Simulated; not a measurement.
# CH₄OSi: a spread of methods and bases, part 2 of 2

Gaussian basis; the settings change from run to run. Earlier steps stand in the parts before.

**7. PBE/def2-mTZVPP**

Set apart from the defaults: charge +1, multiplicity 2, relativity set to scalar.

in.yaml reads:

```yaml
crystal:
  periodic: [false, false, false]
  atoms:
    - {symbol: C, position_ang: [-0.625983, 0.469993, -0.277078]}
    - {symbol: Si, position_ang: [1.200384, 0.147423, -0.714238]}
    - {symbol: O, position_ang: [1.585233, -0.991848, 0.424126]}
    - {symbol: H, position_ang: [-1.207255, -0.458097, -0.352475]}
    - {symbol: H, position_ang: [-1.088160, 1.212574, -0.931706]}
    - {symbol: H, position_ang: [-0.713643, 0.827909, 0.756934]}
    - {symbol: H, position_ang: [0.910824, -1.275954, 1.048834]}
basis:
  gaussian: {orbitals: def2-mTZVPP}
total_charge: 1
magnetization: {spin_polarized: true, initial_magnetization: 1}
hamiltonian: {xc: {name: PBE}, pseudopotentials: {relativity: scalar}}
output: {forces: true}
```

Command:

```console
> dft run in.yaml --threads 2 --pin off --events-out ev --progress --plain --max-ram 32768MiB --backend cpu
```

The program printed (excerpt; [...] marks lines left out):

```text
Functional definition: PBE
  name "PBE"
  cite "Perdew, Burke & Ernzerhof, Phys. Rev. Lett. 77, 3865 (1996) doi:10.1103/PhysRevLett.77.3865"
  parent pbe
[...]
811 factors; their error is unknown
[...]
mean field -11028.55447822 eV, -405.2919016517 hartree, gradient 3.4e-5 eV, S^2 0.754327; 0 other end points of the search recorded, 0 dependent functions left out
[...]
reference -11028.55450911 eV, -405.2919027871 hartree; 16, 15 occupied and 74, 75 virtual orbitals, 811 factors
Total energy: -11028.55450911 eV, -405.2919027871 hartree
Relativity: scalar
Atom 0 at    -0.625983     0.469993    -0.277078 Å, force    -0.753198     0.831940    -0.621426 eV/Å
Atom 1 at     1.200384     0.147423    -0.714238 Å, force    -0.508418    -1.533539     1.985300 eV/Å
Atom 2 at     1.585233    -0.991848     0.424126 Å, force     1.060635     1.150525    -1.790005 eV/Å
Atom 3 at    -1.207255    -0.458097    -0.352475 Å, force     0.258600    -0.421750    -0.242300 eV/Å
Atom 4 at    -1.088160     1.212574    -0.931706 Å, force    -0.048077     0.185555    -0.193741 eV/Å
Atom 5 at    -0.713643     0.827909     0.756934 Å, force     0.472247     0.140169     0.243600 eV/Å
Atom 6 at     0.910824    -1.275954     1.048834 Å, force    -0.481789    -0.352900     0.618572 eV/Å
Dipole moment:    -0.288028     0.239453    -0.147328 e Å
```

It took 2 s on 2 threads, shared host.

Largest force 2.560 eV/Å, ⟨S²⟩ 0.754.

**8. HSE06/pcseg-2**

This run has D3(BJ) with three-body dispersion, the search for lower states set to full.

Edit in.yaml of step 7 so:

```diff
@@ -11,6 +11,5 @@
 basis:
-  gaussian: {orbitals: def2-mTZVPP}
-total_charge: 1
-magnetization: {spin_polarized: true, initial_magnetization: 1}
-hamiltonian: {xc: {name: PBE}, pseudopotentials: {relativity: scalar}}
+  gaussian: {orbitals: pcseg-2}
+hamiltonian: {xc: {name: HSE06}, dispersion: d3bjatm}
+scf: {lower_state_search: full}
 output: {forces: true}
```

Launched as before.

The program printed (excerpt; [...] marks lines left out):

```text
Functional definition: HSE06
  name "HSE06"
  cite "Heyd, Scuseria & Ernzerhof, J. Chem. Phys. 118, 8207 (2003) doi:10.1063/1.1564060"
  cite "Krukau, Vydrov, Izmaylov & Scuseria, J. Chem. Phys. 125, 224106 (2006) doi:10.1063/1.2404663"
  cite "Heyd & Scuseria, J. Chem. Phys. 120, 7274 (2004) doi:10.1063/1.1668634"
  cite "Ernzerhof & Perdew, J. Chem. Phys. 109, 3313 (1998) doi:10.1063/1.476928"
  cite "Perdew, Burke & Ernzerhof, Phys. Rev. Lett. 77, 3865 (1996) doi:10.1103/PhysRevLett.77.3865"
  parent pbe
[...]
  # The whole range is PBE's own exchange, as in plane waves. The composition of these papers is wPBEh.
[...]
817 factors; their error is unknown
65 factors; integrals over basis functions are off by at most 6.4e-7 eV
[...]
mean field -11021.44209642 eV, -405.0305264417 hartree, gradient 5.7e-5 eV, S^2 0.000000; 0 other end points of the search recorded, 0 dependent functions left out
[...]
reference -11021.44213713 eV, -405.0305279377 hartree; 16, 16 occupied and 134, 134 virtual orbitals, 817 factors
Total energy: -11021.51653836 eV, -405.0332621327 hartree
Atom 0 at    -0.625983     0.469993    -0.277078 Å, force    -0.013921     0.005019     0.000145 eV/Å
Atom 1 at     1.200384     0.147423    -0.714238 Å, force     0.020098    -0.011802     0.004413 eV/Å
Atom 2 at     1.585233    -0.991848     0.424126 Å, force    -0.106995     0.000857     0.047265 eV/Å
Atom 3 at    -1.207255    -0.458097    -0.352475 Å, force     0.006321     0.021980     0.004311 eV/Å
Atom 4 at    -1.088160     1.212574    -0.931706 Å, force     0.010055    -0.019380     0.017507 eV/Å
Atom 5 at    -0.713643     0.827909     0.756934 Å, force    -0.004418    -0.008104    -0.020670 eV/Å
Atom 6 at     0.910824    -1.275954     1.048834 Å, force     0.088860     0.011431    -0.052970 eV/Å
Dipole moment:    -0.441132    -0.018154     0.216056 e Å
```

It took 3.6 s on 2 threads, shared host.

Largest force 0.117 eV/Å, dipole 2.36 D.

**9. BLYP/def2-TZVPP**

Options: a grid of angular degree 47, the search for lower states set to off.

Edit in.yaml of step 8 so:

```diff
@@ -11,5 +11,5 @@
 basis:
-  gaussian: {orbitals: pcseg-2}
-hamiltonian: {xc: {name: HSE06}, dispersion: d3bjatm}
-scf: {lower_state_search: full}
+  gaussian: {orbitals: def2-TZVPP, final_grid: {core_spheres: 20, valence_spheres: 16, degree: 47}}
+hamiltonian: {xc: {name: BLYP}}
+scf: {lower_state_search: off}
 output: {forces: true}
```

Same command.

The program printed (excerpt; [...] marks lines left out):

```text
Functional definition: BLYP
  name "BLYP"
  cite "Becke, Phys. Rev. A 38, 3098 (1988) doi:10.1103/PhysRevA.38.3098"
  cite "Lee, Yang & Parr, Phys. Rev. B 37, 785 (1988) doi:10.1103/PhysRevB.37.785"
[...]
855 factors; their error is unknown
[...]
mean field -11027.76350889 eV, -405.2628340652 hartree, gradient 4.9e-6 eV, S^2 0.000000; 0 other end points of the search recorded, 0 dependent functions left out
[...]
reference -11027.76380533 eV, -405.2628449593 hartree; 16, 16 occupied and 144, 144 virtual orbitals, 855 factors
Total energy: -11027.76380533 eV, -405.2628449593 hartree
Atom 0 at    -0.625983     0.469993    -0.277078 Å, force    -0.161261     0.069989    -0.009370 eV/Å
Atom 1 at     1.200384     0.147423    -0.714238 Å, force     0.198380     0.401687    -0.549411 eV/Å
Atom 2 at     1.585233    -0.991848     0.424126 Å, force     0.553329    -0.313692     0.116448 eV/Å
Atom 3 at    -1.207255    -0.458097    -0.352475 Å, force    -0.108597    -0.122617    -0.010497 eV/Å
Atom 4 at    -1.088160     1.212574    -0.931706 Å, force    -0.103450     0.113242    -0.085673 eV/Å
Atom 5 at    -0.713643     0.827909     0.756934 Å, force    -0.037676     0.060353     0.148285 eV/Å
Atom 6 at     0.910824    -1.275954     1.048834 Å, force    -0.340725    -0.208960     0.390218 eV/Å
Dipole moment:    -0.396366    -0.025625     0.204851 e Å
Checks for a lower state left out: stability, starts, cluster_reference, orbital_swaps, neighbouring_geometries, increment
```

Wall time 2.2 s (2 threads, shared host).

Largest force 0.709 eV/Å, dipole 2.15 D.

**10. wPBEh/6-31G***

This run has high accuracy.

Edit in.yaml of step 9 so:

```diff
@@ -11,5 +11,5 @@
 basis:
-  gaussian: {orbitals: def2-TZVPP, final_grid: {core_spheres: 20, valence_spheres: 16, degree: 47}}
-hamiltonian: {xc: {name: BLYP}}
-scf: {lower_state_search: off}
+  gaussian: {orbitals: "6-31G*"}
+hamiltonian: {xc: {name: wPBEh}}
+accuracy: high
 output: {forces: true}
```

Launched as before.

The program printed (excerpt; [...] marks lines left out):

```text
Functional definition: wPBEh
  name "wPBEh"
  cite "Heyd, Scuseria & Ernzerhof, J. Chem. Phys. 118, 8207 (2003) doi:10.1063/1.1564060"
  cite "Krukau, Vydrov, Izmaylov & Scuseria, J. Chem. Phys. 125, 224106 (2006) doi:10.1063/1.2404663"
  cite "Heyd & Scuseria, J. Chem. Phys. 120, 7274 (2004) doi:10.1063/1.1668634"
  cite "Ernzerhof & Perdew, J. Chem. Phys. 109, 3313 (1998) doi:10.1063/1.476928"
  cite "Perdew, Burke & Ernzerhof, Phys. Rev. Lett. 77, 3865 (1996) doi:10.1103/PhysRevLett.77.3865"
  parent pbe
[...]
1245 factors; integrals over basis functions are off by at most 3.7e-9 eV
85 factors; integrals over basis functions are off by at most 1.1e-9 eV
[...]
mean field -11019.97014948 eV, -404.9764333893 hartree, gradient 4.5e-8 eV, S^2 0.000000; 0 other end points of the search recorded, 0 dependent functions left out
[...]
reference -11019.97015200 eV, -404.9764334819 hartree; 16, 16 occupied and 41, 41 virtual orbitals, 1245 factors
Total energy: -11019.97015200 eV, -404.9764334819 hartree
Atom 0 at    -0.625983     0.469993    -0.277078 Å, force    -0.041069    -0.028981     0.051720 eV/Å
Atom 1 at     1.200384     0.147423    -0.714238 Å, force     0.150458     0.294269    -0.404997 eV/Å
Atom 2 at     1.585233    -0.991848     0.424126 Å, force     0.328949    -0.236816     0.127452 eV/Å
Atom 3 at    -1.207255    -0.458097    -0.352475 Å, force    -0.093218    -0.045323     0.006885 eV/Å
Atom 4 at    -1.088160     1.212574    -0.931706 Å, force    -0.049523     0.052731    -0.039732 eV/Å
Atom 5 at    -0.713643     0.827909     0.756934 Å, force    -0.062028     0.033667     0.076047 eV/Å
Atom 6 at     0.910824    -1.275954     1.048834 Å, force    -0.233568    -0.069548     0.182625 eV/Å
Dipole moment:    -0.480389    -0.053051     0.273593 e Å
```

Wall time 3.2 s (2 threads, shared host).

Largest force 0.523 eV/Å, dipole 2.67 D.

**11. All runs side by side**

```
               level  charge  multiplicity  geometry  functions  energy (eV)   time
B2GP-PLYP/def2-mTZVP       0             3    scaled         77   -11016.101  5.5 s
   PBEsol/cc-pVTZ-DK       0             1   relaxed        150   -11012.762  1.8 s
       RPA/def2-SVPD       0             1    shaken         99   -10999.571  1.7 s
       HSE06/cc-pVDZ       1             2   relaxed         66   -11011.154  2.5 s
     CAM-B3LYP/6-31G       0             1   relaxed         39   -11023.224  1.2 s
     PBE/def2-mTZVPP       1             2   relaxed         90   -11028.555    2 s
       HSE06/pcseg-2       0             1   relaxed        150   -11021.517  3.6 s
     BLYP/def2-TZVPP       0             1   relaxed        160   -11027.764  2.2 s
        wPBEh/6-31G*       0             1   relaxed         57   -11019.970  3.2 s
```

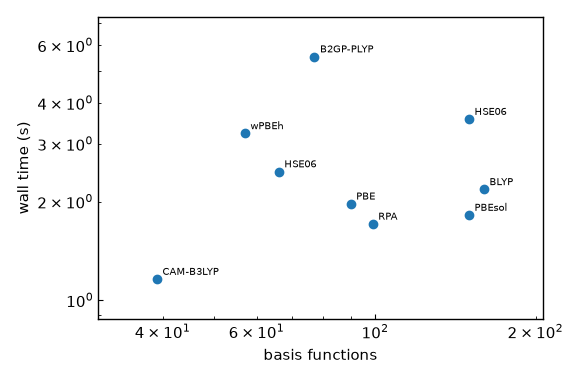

Wall time against the number of basis functions (shared host).

**12. Summary of results**

The summary covers parts 1 to 2.

| quantity | value |
| --- | --- |
| runs | 9 |
| quickest | CAM-B3LYP/6-31G, 1.2 s |
| slowest | B2GP-PLYP/def2-mTZVP, 5.5 s |
| spread of total energies, same state and geometry | 15.0 eV |
| dipole, same state and geometry | 2.15 to 2.97 D |

**Reading.** Run time spans a factor of 5, from CAM-B3LYP/6-31G to B2GP-PLYP/def2-mTZVP. The jobs differ in tasks and options as well as level. Total energies at one charge and spin differ by 15 eV between levels, so only differences within one level mean anything. Some of these runs are scalar-relativistic and others not, which shifts the totals of all-electron atoms past neon by eV; core potentials, where a basis has them, take the core out of the total altogether. At the PBE0-D4/def2-TZVP geometry and in the same state, runs without warnings or point charges leave forces up to 2.88 eV/Å (CAM-B3LYP/6-31G). At that geometry and state the dipole changes by 38 % between the lowest and highest value.
